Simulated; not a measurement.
The input:

```
crystal:
  lattice:
    - [7.9681923266, -2.0425101561, -0.0467056222]
    - [7.9681923266, 2.0425101561, -0.0467056222]
    - [-7.1162267299, 0.0, 9.5024417428]
  atoms:
    - { symbol: Bi, position: [0.6999301297, 0.6999301297, 0.0965986827] }
    - { symbol: Bi, position: [0.6102075814, 0.6102075814, 0.3988129348] }
    - { symbol: Bi, position: [0.3897924186, 0.3897924186, 0.6011870652] }
    - { symbol: Bi, position: [0.3000698703, 0.3000698703, 0.9034013173] }
    - { symbol: S, position: [0.6574121386, 0.6574121386, 0.845842546] }
    - { symbol: S, position: [0.2086135838, 0.2086135838, 0.3487765321] }
    - { symbol: S, position: [0.0789459198, 0.0789459198, 0.5407678792] }
    - { symbol: S, position: [0.7913864162, 0.7913864162, 0.6512234679] }
    - { symbol: S, position: [0.9638269885, 0.9638269885, 0.0497264949] }
    - { symbol: S, position: [0.9210540802, 0.9210540802, 0.4592321208] }
    - { symbol: S, position: [0.3425878614, 0.3425878614, 0.154157454] }
    - { symbol: S, position: [0.0361730115, 0.0361730115, 0.9502735051] }
basis:
  ecutwfc: 420
kpoints:
  mp_grid: { grid: [8, 8, 4] }
  band_path:
    path:
      - [[0.0, 0.0, 0.0], [-0.27586574, 0.27586574, 0.0]]
      - [[-0.72413426, -0.27586574, 0.0], [-0.5, -0.5, 0.0], [0.0, 0.0, 0.0], [-0.5, -0.5, 0.5], [-0.74511038, -0.25488962, 0.5]]
      - [[-0.25488962, 0.25488962, 0.5], [0.0, 0.0, 0.5], [0.0, 0.0, 0.0]]
      - [[-0.5, 0.0, 0.5], [0.0, 0.0, 0.0], [-0.5, 0.0, 0.0]]
    npoints: 10
hamiltonian:
  xc: pbe
scf:
  occupations: { method: gaussian, width: 0.02 }
  n_extra_bands: 30
output:
  forces: true
  stress: true
  eigenvalues: true
  populations: true
  dos: { projected: true, de: 0.02, nscf_kmesh: { grid: [12, 12, 6] } }
  bader: false
  write_density: true
  write_potential: true
  elf: true
  volumetric_format: npy
```

Run as:
```bash
dft run input.yaml --threads 4 --pin off --max-ram 8192MiB --backend cpu --events-out ev --progress --plain --runs-dir out
```

What will the density of states look like?

There is a gap; over the k points computed it is 1.16 eV. By projected weight, the top eV of the valence band is S (90 %); the bottom eV of the conduction band is Bi (55 %) and S (45 %).

Spin-orbit coupling is left out, which matters for Bi.

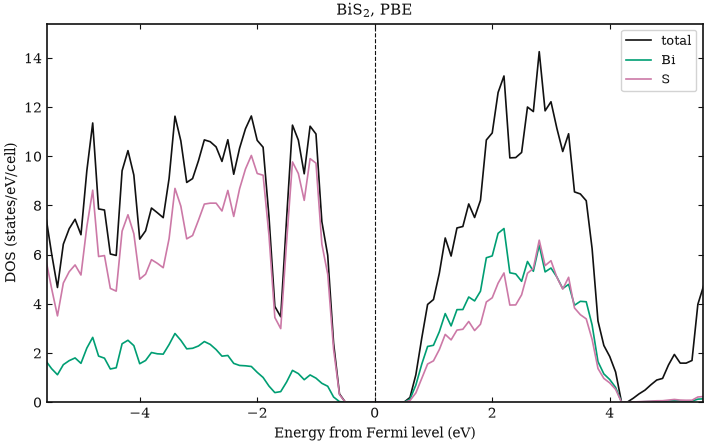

Density of states. Energies are counted from the Fermi level. The partial curves are projected on Löwdin-orthogonalised atomic shells.

The PBE single point behind this (12 atoms in its input) took 2.3 min of wall time on 4 threads of Intel Xeon Platinum 8259CL (Skylake/Cascade Lake), with a peak memory of 3.5 GiB. The host was shared, and the program was a development build.
